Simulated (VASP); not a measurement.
# Neighbours in AlAs, shell by shell

AlAs, cubic, space group F4̄3m (No. 216); a = 5.681 Å. Cell and atoms were relaxed with PBEsol in VASP.

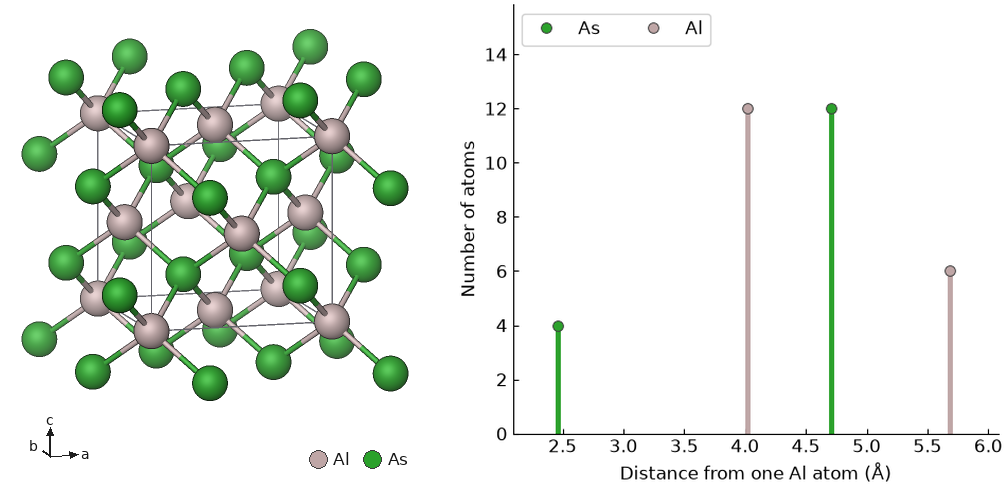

Counting outward from one Al, the atoms come in shells: 4 As at 2.46 Å, 12 Al at 4.02 Å, 12 As at 4.71 Å and 6 Al at 5.68 Å. A pair distribution function has its peaks at these distances, each broadened by the atoms' motion. The nearest other Al atoms lie 4.02 Å away, 1.63 times as far as the first shell.

| distance (Å) | element | atoms |
| --- | --- | --- |
| 2.460 | As | 4 |
| 4.017 | Al | 12 |
| 4.710 | As | 12 |
| 5.681 | Al | 6 |

The run (VASP, cell relaxation, PBEsol, AlAs, 2 atoms, k-mesh 6×6×6, cutoff 240 eV) took 1.6 s on 8 MPI ranks of Intel Xeon 6975P-C (Granite Rapids), shared host.
